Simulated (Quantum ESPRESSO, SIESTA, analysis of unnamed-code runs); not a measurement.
## Where P_B puts its levels in BP (F-43m) (SIESTA)

Question: at which Fermi levels does P_B in BP (F-43m) change its charge? Model: a cell of 54 host atoms with 1 B taken out and 1 P put in.

Main program and level: SIESTA 5.4.2; SIESTA numerical-orbital DFT, PBEsol, DZP basis, PseudoDojo 0.4.1 potentials converted to PSML; charged supercells in a uniform background, point-charge correction with alignment at far sites.

## (1) Starting point

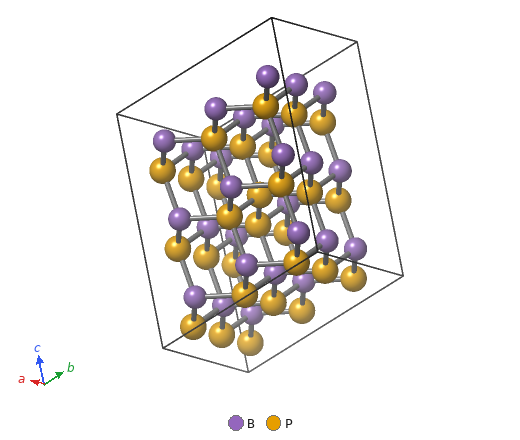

The cell as given, slightly off an axis (boron purple, phosphorus orange).

The cell holds 54 atoms: 26 B and 28 P. Cell: a = 9.661 Å, b = 9.661 Å, c = 9.661 Å, α = 60.0°, β = 60.0°, γ = 60.0°. It derives from BP (space group F-43m). Nearest the centre at fractional (0.667, 0.333, 0.667): P47 at 0.00 Å, P22 at 1.97 Å, P40 at 1.97 Å, P24 at 1.97 Å, P28 at 1.97 Å, B43 at 3.22 Å, B11 at 3.22 Å, B41 at 3.22 Å.

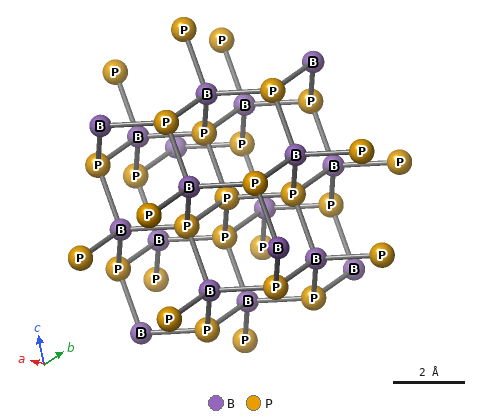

The atoms within 5 Å of the centre.

Structure file:

```xyz
54
Lattice="0.0000 6.8314 6.8314 6.8314 0.0000 6.8314 6.8314 6.8314 0.0000" Properties=species:S:1:pos:R:3 pbc="T T T"
B     0.0000    0.0000    0.0000
P     3.4157    3.4157    3.4157
B     2.2771    2.2771    0.0000
P     5.6928    5.6928    3.4157
B     4.5542    4.5542    0.0000
P     7.9699    7.9699    3.4157
B     2.2771    0.0000    2.2771
P     5.6928    3.4157    5.6928
B     4.5542    2.2771    2.2771
P     7.9699    5.6928    5.6928
B     6.8313    4.5542    2.2771
P    10.2470    7.9699    5.6928
B     4.5542    0.0000    4.5542
P     7.9699    3.4157    7.9699
B     6.8313    2.2771    4.5542
P    10.2470    5.6928    7.9699
B     9.1085    4.5542    4.5542
P    12.5242    7.9699    7.9699
B     0.0000    2.2771    2.2771
P     3.4157    5.6928    5.6928
B     2.2771    4.5542    2.2771
P     5.6928    7.9699    5.6928
B     4.5542    6.8313    2.2771
P     7.9699   10.2470    5.6928
B     2.2771    2.2771    4.5542
P     5.6928    5.6928    7.9699
B     4.5542    4.5542    4.5542
P     7.9699    7.9699    7.9699
B     6.8313    6.8313    4.5542
P    10.2470   10.2470    7.9699
B     4.5542    2.2771    6.8313
P     7.9699    5.6928   10.2470
B     6.8313    4.5542    6.8313
P    10.2470    7.9699   10.2470
B     9.1084    6.8313    6.8313
P    12.5242   10.2470   10.2470
B     0.0000    4.5542    4.5542
P     3.4157    7.9699    7.9699
B     2.2771    6.8313    4.5542
P     5.6928   10.2470    7.9699
B     4.5542    9.1085    4.5542
P     7.9699   12.5242    7.9699
B     2.2771    4.5542    6.8313
P     5.6928    7.9699   10.2470
B     4.5542    6.8313    6.8313
P     7.9699   10.2470   10.2470
P     6.8313    9.1084    6.8313
P    10.2470   12.5242   10.2470
B     4.5542    4.5542    9.1085
P     7.9699    7.9699   12.5242
B     6.8313    6.8313    9.1084
P    10.2470   10.2470   12.5242
B     9.1084    9.1084    9.1084
P    12.5242   12.5242   12.5242
```

Screening for the image-charge correction: ε∞ = 9.44, ε0 = 9.57, from a response run on this crystal (DFPT, PBEsol, Quantum ESPRESSO) at that run's own cell.

The cell's shortest repeat is 9.7 Å.

The primitive cell was relaxed at this level beforehand, to 23.61 Å³.

The defect-free supercell was relaxed beforehand, from displaced atoms: they ended at most 0.01 Å from the sites they started about, so the symmetric structure holds.

## (2) Band edges

Levels are counted from the valence top, which comes from the unit cell, dense mesh; the energy of the host comes from the defect-free supercell at the defects' own k-points, so that the host's part of the sampling error cancels.

Input file host.fdf:

```
SystemName                      BP
SystemLabel                     host
NumberOfSpecies                 2
NumberOfAtoms                   2
%block ChemicalSpeciesLabel
  1    5 B
  2   15 P
%endblock ChemicalSpeciesLabel
LatticeConstant                 1.0 Ang
%block LatticeVectors
    -0.000003000     2.277117000     2.277117000
     2.277117000    -0.000003000     2.277117000
     2.277117000     2.277117000    -0.000003000
%endblock LatticeVectors
AtomicCoordinatesFormat         Fractional
%block AtomicCoordinatesAndAtomicSpecies
    -0.000003733    -0.000003733    -0.000003733  1
     0.750003678     0.750003678     0.750003678  2
%endblock AtomicCoordinatesAndAtomicSpecies
%block kgrid.MonkhorstPack
   12   0   0  0.00
    0  12   0  0.00
    0   0  12  0.00
%endblock kgrid.MonkhorstPack
XC.Functional                   GGA
XC.Authors                      PBEsol
PAO.BasisSize                   DZP
PAO.EnergyShift                 0.005 Ry
Mesh.Cutoff                     300 Ry
OccupationFunction              FD
ElectronicTemperature           0.01 eV
MaxSCFIterations                150
SCF.MustConverge                true
SCF.Mixer.Method                Pulay
SCF.Mixer.Weight                0.2
SCF.Mixer.History               10
SCF.DM.Tolerance                1.0e-4
SCF.H.Tolerance                 1.0e-3 eV
WriteForces                     true
Charge.Mulliken                 end
```

The run is started by

```console
$ OMP_NUM_THREADS=1 siesta host.fdf > host.out
```

The program printed:

```text
Version         : 5.4.2

                           ***********************
                           *  WELCOME TO SIESTA  *
                           ***********************

[...]
reinit: Reading from file host.fdf

reinit: -----------------------------------------------------------------------
reinit: System Name: BP
reinit: -----------------------------------------------------------------------
reinit: System Label: host
reinit: -----------------------------------------------------------------------

initatom: Reading input for the pseudopotentials and atomic orbitals ----------
Species number:   1 Atomic number:    5 Label: B
Species number:   2 Atomic number:   15 Label: P

[... pseudopotential checks and orbital generation ...]

prinput: Basis input

PAO.BasisType split

%block ChemicalSpeciesLabel
    1    5 B                       # Species index, atomic number, species label
    2   15 P                       # Species index, atomic number, species label
%endblock ChemicalSpeciesLabel

%block PAO.Basis                 # Define Basis set
# WARNING: This information might be incomplete!
[...]
(Free)E + p*V (eV/cell)     -268.8399
Target enthalpy (eV/cell)     -268.8331
[...]
siesta: Final energy (eV):
siesta:  Band Struct. =     -95.648576
siesta:       Kinetic =     123.568275
siesta:       Hartree =      16.654660
siesta:         Exch. =     -78.793636
siesta:         Corr. =     -10.728831
siesta:   Exch.-corr. =     -89.522468
siesta:  Ion-electron =    -151.401772
siesta:       Ion-ion =    -168.131831
siesta:         Total =    -268.833135
siesta:         Fermi =      -4.924779
[...]
siesta: Stress tensor (static) (eV/Ang**3):
siesta:     0.000284   -0.000013   -0.000013
siesta:    -0.000013    0.000284   -0.000013
siesta:    -0.000013   -0.000013    0.000284
[...]
siesta: Cell volume =         23.614942 Ang**3
[...]
siesta: Pressure (static):
siesta:                Solid            Molecule  Units
siesta:          -0.00000310         -0.00000195  Ry/Bohr**3
siesta:          -0.00028447         -0.00017932  eV/Ang**3
siesta:          -0.45577181         -0.28729665  kBar
[...]
mulliken: Qtot =        8.000

Mulliken Atomic Populations:
Atom #   charge [q] valence [e]  Species
     1    -0.480469    3.480469  B
     2     0.480469    4.519531  P
 Total     0.000000

Job completed
```

Elapsed: 21 s, on 1 MPI rank of Arm Neoverse V2, shared host; peak memory 0.19 GiB.

The gap at this level is 1.15 eV.

Test of the sampling: at one point at (¼, ¼, ¼) the host's energy lies 152 meV an atom above its value on the primitive cell's dense mesh, too far, so all defect runs take a 2×2×2 mesh.

[end of part 1 of 3]

[Logs are printed without paths, hosts, clocks, repeated set-up lines and the standing remarks that a program may print on its own settings, such as how far it seeks lower states.]

[Hosts, paths, dates, database ids (printed as entryN), source tags and the programs' standing remarks are cut or masked in the printed files.]

[For some hosts the program warned that the k-mesh of the response run may be too coarse for force constants and the static dielectric constant; such warnings are not shown here.]

[Charge tables in the logs are Mulliken or Hirshfeld populations, whose sizes and signs can differ; where basis functions stand at a vacancy, SIESTA counts their charge against the missing atom's valence.]

[In relaxation paths of CP2K, step 0 can be the structure after the first move, since the trajectory file begins there, and the last row can be the final structure solved once more.]

[This study's Quantum ESPRESSO runs used version 7.5.]
